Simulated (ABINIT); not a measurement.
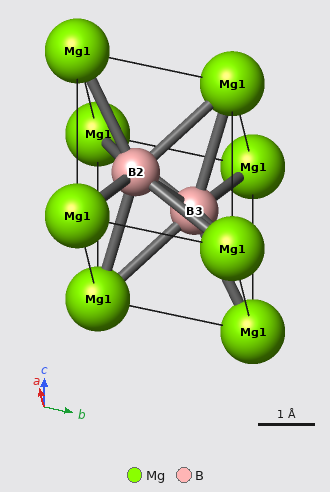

*The input geometry (ball-and-stick view of the cell of the calculation, seen at an oblique angle; atoms are numbered from 1 in the order of the input). An atom can appear more than once, as a periodic image.*

Near neighbours in the periodic cell (some may lie outside the picture): Mg has 12 B at 2.46 Å; B has 3 B at 1.76 Å and 6 Mg at 2.46 Å.

# MgB$_{2}$: elastic calculation (part 1 of 3)

The run: elastic calculation of MgB$_{2}$ (P6/mmm, 3 atoms in the cell). Method and program: Kohn-Sham DFT of a periodic cell, LDA, PseudoDojo NC SR LDA v0.4.1 standard, no spin polarisation (ABINIT 10.8.3).

The structure derives from an entry of the Crystallography Open Database.

## What the program printed
```
.Version 10.8.3 of ABINIT
 DATASET    1 : space group P6/m m m (#191); Bravais hP (primitive hexag.)
================================================================================
 Values of the parameters that define the memory need for DATASET  1.
     intxc =       0    ionmov =       0      iscf =       7    lmnmax =       4
     lnmax =       4     mgfft =      40  mpssoang =       2    mqgrid =    3001
     natom =       3  nloc_mem =       1    nspden =       1   nspinor =       1
    nsppol =       1      nsym =      24    n1xccc =    2501    ntypat =       2
    occopt =       3   xclevel =       1
       mpw =        2461          nfft =       51840          nkpt =          30
================================================================================
================================================================================

 DATASET    2 : space group P6/m m m (#191); Bravais hP (primitive hexag.)
================================================================================
 Values of the parameters that define the memory need for DATASET  2 (RF).
     intxc =       0      iscf =       7    lmnmax =       4     lnmax =       4
     mgfft =      40  mpssoang =       2    mqgrid =    3001     natom =       3
  nloc_mem =       1    nspden =       1   nspinor =       1    nsppol =       1
      nsym =      24    n1xccc =    2501    ntypat =       2    occopt =       3
   xclevel =       1
      nfft =       51840          nkpt =         192
================================================================================
================================================================================

--------------------------------------------------------------------------------
------------- Echo of variables that govern the present computation ------------
--------------------------------------------------------------------------------
 -outvars: echo values of preprocessed input variables --------
            acell      5.7528595096E+00  5.7528595173E+00  6.4951539091E+00 Bohr
              amu      2.43050000E+01  1.08110000E+01
          chkprim           0
      chksymtnons           0
             ecut      4.20000000E+01 Hartree
           ecutsm      5.00000000E-01 Hartree
           getwfk1          0
           getwfk2          1
              ixc           7
           jdtset        1    2
                       outvar_i_n : Printing only first  50 k-points.
           kptopt1          1
           kptopt2          2
         kptrlatt        8    0    0      0    8    0      0    0    6
          kptrlen      3.89709235E+01
            natom           3
            nband1         16
            nband2         16
           nbdbuf1          4
           nbdbuf2          2
           ndtset           2
            ngfft          36      36      40
             nkpt1         30
             nkpt2        192
            nline1          6
            nline2          4
             nqpt1          0
             nqpt2          1
            nstep          80
             nsym          24
           ntypat           2
                       prtocc : prtvol=0, do not print more k-points.
           occopt           3
        optdriver1          0
        optdriver2          1
           prtden           0
        prtebands           0
           prteig           0
            prtwf1          1
            prtwf2          0
           rfphon1          0
           rfphon2          1
           rfstrs1          0
           rfstrs2          3
            rprim      1.0000000000E+00  0.0000000000E+00  0.0000000000E+00
                      -5.0000000100E-01  8.6602540320E-01  0.0000000000E+00
                       0.0000000000E+00  0.0000000000E+00  1.0000000000E+00
           shiftk      0.00000000E+00  0.00000000E+00  5.00000000E-01
          spgroup         191
           tolsym      1.00000000E-06
           tolvrs1     1.00000000E-15
           tolvrs2     1.00000000E-10
           tolwfr1     1.00000000E-14
           tolwfr2     0.00000000E+00
           tsmear      1.83747000E-03 Hartree
            typat      1  2  2
                       outvars : Printing only first  50 k-points.
           xangst      0.0000000000E+00  0.0000000000E+00  0.0000000000E+00
                       1.5221410723E+00  8.7880855938E-01  1.7185437138E+00
                      -3.3877430606E-09  1.7576171188E+00  1.7185437138E+00
            xcart      0.0000000000E+00  0.0000000000E+00  0.0000000000E+00
                       2.8764297516E+00  1.6607074943E+00  3.2475769545E+00
                      -6.4019065696E-09  3.3214149887E+00  3.2475769545E+00
             xred      0.0000000000E+00  0.0000000000E+00  0.0000000000E+00
                       6.6666666667E-01  3.3333333333E-01  5.0000000000E-01
                       3.3333333333E-01  6.6666666667E-01  5.0000000000E-01
            znucl       12.00000    5.00000

================================================================================

 chkinp: Checking input parameters for consistency, jdtset=   1.

 chkinp: Checking input parameters for consistency, jdtset=   2.

================================================================================
== DATASET  1 ==================================================================

--- !DatasetInfo
iteration_state: {dtset: 1, }
dimensions: {natom: 3, nkpt: 30, mband: 16, nsppol: 1, nspinor: 1, nspden: 1, mpw: 2461, }
cutoff_energies: {ecut:  42.0, pawecutdg:  -1.0, }
electrons: {nelect:   1.60000000E+01, charge:   0.00000000E+00, occopt:   3.00000000E+00, tsmear:   1.83747000E-03, }
meta: {optdriver: 0, ionmov: 0, optcell: 0, iscf: 7, paral_kgb: 0, }
...

 Exchange-correlation functional for the present dataset will be:
  LDA: Perdew-Wang 92 LSD fit to Ceperley-Alder data - ixc=7
  J.P.Perdew and Y.Wang, PRB 45, 13244 (1992)

 Real(R)+Recip(G) space primitive vectors, cartesian coordinates (Bohr,Bohr^-1):
 R(1)=  5.7528595  0.0000000  0.0000000  G(1)=  0.1738266  0.1003588  0.0000000
 R(2)= -2.8764298  4.9821225  0.0000000  G(2)=  0.0000000  0.2007177  0.0000000
 R(3)=  0.0000000  0.0000000  6.4951539  G(3)=  0.0000000  0.0000000  0.1539609
 Unit cell volume ucvol=  1.8616053E+02 bohr^3
 Angles (23,13,12)=  9.00000000E+01  9.00000000E+01  1.20000000E+02 degrees

 getcut: wavevector=  0.0000  0.0000  0.0000  ngfft=  36  36  40
         ecut(hartree)=     42.000   => boxcut(ratio)=   2.11096

--- Pseudopotential description ------------------------------------------------
- pspini: atom type   1  psp file is ./Mg.upf
  12.00000  10.00000  180309                  znucl, zion, pspdat
12 -1012 1 -1 1510                            pspcod,pspxc,lmax,lloc,mmax
     nproj     2     2

- pspini: atom type   2  psp file is ./B.upf
   5.00000   3.00000  180309                  znucl, zion, pspdat
12 -1012 1 -1 1498                            pspcod,pspxc,lmax,lloc,mmax
     nproj     2     2

   2.49964933E+02                                ecore*ucvol(ha*bohr**3)
--------------------------------------------------------------------------------

================================================================================

--- !BeginCycle
iteration_state: {dtset: 1, }
solver: {iscf: 7, nstep: 80, nline: 6, wfoptalg: 0, }
tolerances: {tolwfr: 1.00E-14, tolvrs: 1.00E-15, }
...

     iter   Etot(hartree)      deltaE(h)  residm     vres2
 ETOT  1  -65.130181369044    -6.513E+01 3.624E-02 7.217E+02
 ETOT  2  -65.210213791083    -8.003E-02 8.746E-06 8.736E+00
 ETOT  3  -65.211448515464    -1.235E-03 5.916E-05 7.157E-01
 ETOT  4  -65.211508627419    -6.011E-05 3.900E-06 8.109E-03
 ETOT  5  -65.211510659358    -2.032E-06 1.690E-07 3.226E-04
 ETOT  6  -65.211510690234    -3.088E-08 1.794E-09 1.281E-05
 ETOT  7  -65.211510691323    -1.089E-09 5.009E-11 3.456E-08
 ETOT  8  -65.211510691323    -2.558E-13 1.300E-13 1.406E-10
 ETOT  9  -65.211510691325    -1.933E-12 8.074E-15 3.305E-12
 ETOT 10  -65.211510691325     7.532E-13 8.427E-15 1.210E-14
 ETOT 11  -65.211510691325    -2.984E-13 8.437E-15 6.606E-16

 At SCF step   11  max residual=  8.44E-15 < tolwfr=  1.00E-14 AND vres2   =  6.61E-16 < tolvrs=  1.00E-15 =>converged.

 Cartesian components of stress tensor (hartree/bohr^3)
  sigma(1 1)=  6.21329803E-05  sigma(3 2)=  0.00000000E+00
  sigma(2 2)=  6.21329706E-05  sigma(3 1)=  0.00000000E+00
  sigma(3 3)= -1.15072776E-04  sigma(2 1)=  1.40221670E-11

--- !ResultsGS
iteration_state: {dtset: 1, }
comment   : Summary of ground state results
lattice_vectors:
- [  5.7528595,   0.0000000,   0.0000000, ]
- [ -2.8764298,   4.9821225,   0.0000000, ]
- [  0.0000000,   0.0000000,   6.4951539, ]
lattice_lengths: [   5.75286,    5.75286,    6.49515, ]
lattice_angles: [ 90.000,  90.000, 120.000, ] # degrees, (23, 13, 12)
lattice_volume:   1.8616053E+02
convergence: {deltae: -2.984E-13, res2:  6.606E-16, residm:  8.437E-15, diffor: null, }
etotal    :  -6.52115107E+01
entropy   :   0.00000000E+00
fermie    :   2.64027873E-01
cartesian_stress_tensor: # hartree/bohr^3
- [  6.21329803E-05,   1.40221670E-11,   0.00000000E+00, ]
- [  1.40221670E-11,   6.21329706E-05,   0.00000000E+00, ]
- [  0.00000000E+00,   0.00000000E+00,  -1.15072776E-04, ]
pressure_GPa:  -9.0158E-02
xred      :
- [  0.0000E+00,   0.0000E+00,   0.0000E+00, Mg]
- [  6.6667E-01,   3.3333E-01,   5.0000E-01,  B]
- [  3.3333E-01,   6.6667E-01,   5.0000E-01,  B]
cartesian_forces: # hartree/bohr
- [  4.99256917E-27,  -6.34141453E-27,  -0.00000000E+00, ]
- [ -2.49628459E-27,  -3.14188266E-26,  -0.00000000E+00, ]
- [ -2.49628459E-27,   3.77602411E-26,  -0.00000000E+00, ]
force_length_stats: {min:   8.07089123E-27, max:   3.78426644E-26, mean:   2.58104645E-26, }
...

 Integrated electronic density in atomic spheres:
 ------------------------------------------------
 Atom  Sphere_radius  Integrated_density
    1        2.00000          8.39739965
    2        2.00000          2.70871763
    3        2.00000          2.70871763
================================================================================

 ----iterations are completed or convergence reached----

 Mean square residual over all n,k,spin=   10.616E-16; max=  84.365E-16
 reduced coordinates (array xred) for    3 atoms
       0.000000000000      0.000000000000      0.000000000000
       0.666666666667      0.333333333333      0.500000000000
       0.333333333333      0.666666666667      0.500000000000
 rms dE/dt=  8.9821E-26; max dE/dt=  1.0340E-25; dE/dt below (all hartree)
    1       0.000000000000      0.000000000000      0.000000000000
    2       0.000000000000      0.000000000000      0.000000000000
    3       0.000000000000     -0.000000000000      0.000000000000

 cartesian coordinates (angstrom) at end:
    1      0.00000000000000     0.00000000000000     0.00000000000000
    2      1.52214107227695     0.87880855938483     1.71854371383575
    3     -0.00000000338774     1.75761711876966     1.71854371383575

 cartesian forces (hartree/bohr) at end:
    1      0.00000000000000    -0.00000000000000    -0.00000000000000
    2     -0.00000000000000    -0.00000000000000    -0.00000000000000
    3     -0.00000000000000     0.00000000000000    -0.00000000000000
 frms,max,avg= 1.6635239E-26 3.7760241E-26   0.000E+00  0.000E+00  0.000E+00 h/b

 cartesian forces (eV/Angstrom) at end:
    1      0.00000000000000    -0.00000000000000    -0.00000000000000
    2     -0.00000000000000    -0.00000000000000    -0.00000000000000
    3     -0.00000000000000     0.00000000000000    -0.00000000000000
 frms,max,avg= 8.5541839E-25 1.9417097E-24   0.000E+00  0.000E+00  0.000E+00 e/A
 length scales=  5.752859509600  5.752859517300  6.495153909100 bohr
              =  3.044282147942  3.044282152016  3.437087427671 angstroms
 Fermi (or HOMO) energy (hartree) =   0.26403   Average Vxc (hartree)=  -0.42474
 Eigenvalues (hartree) for nkpt=  30  k points:
 kpt#   1, nband= 16, wtk=  0.00521, kpt=  0.0000  0.0000  0.0833 (reduced coord)
  -2.46854   -1.27201   -1.27201   -1.27158   -0.19442    0.14098    0.27939    0.27939
   0.36270    0.50164    0.50164    0.57982    0.64202    0.74537    0.85542    0.85542
      occupation numbers for kpt#   1
   2.00000    2.00000    2.00000    2.00000    2.00000    2.00000    0.00047    0.00047
   0.00000    0.00000    0.00000    0.00000    0.00000    0.00000    0.00000    0.00000
 prteigrs : prtvol=0 or 1, do not print more k-points.

--- !EnergyTerms
iteration_state     : {dtset: 1, }
comment             : Components of total free energy in Hartree
kinetic             :  3.80848228686449E+01
hartree             :  1.99753638740113E+01
xc                  : -1.02205795699692E+01
Ewald energy        : -3.75664538423272E+01
psp_core            :  1.34273859125824E+00
local_psp           : -5.86790393816570E+01
non_local_psp       : -1.81481411961519E+01
internal            : -6.52112886561908E+01
'-kT*entropy'       : -2.22035134005508E-04
total_energy        : -6.52115106913248E+01
total_energy_eV     : -1.77449560510556E+03
band_energy         : -1.19049725881632E+01
...
```
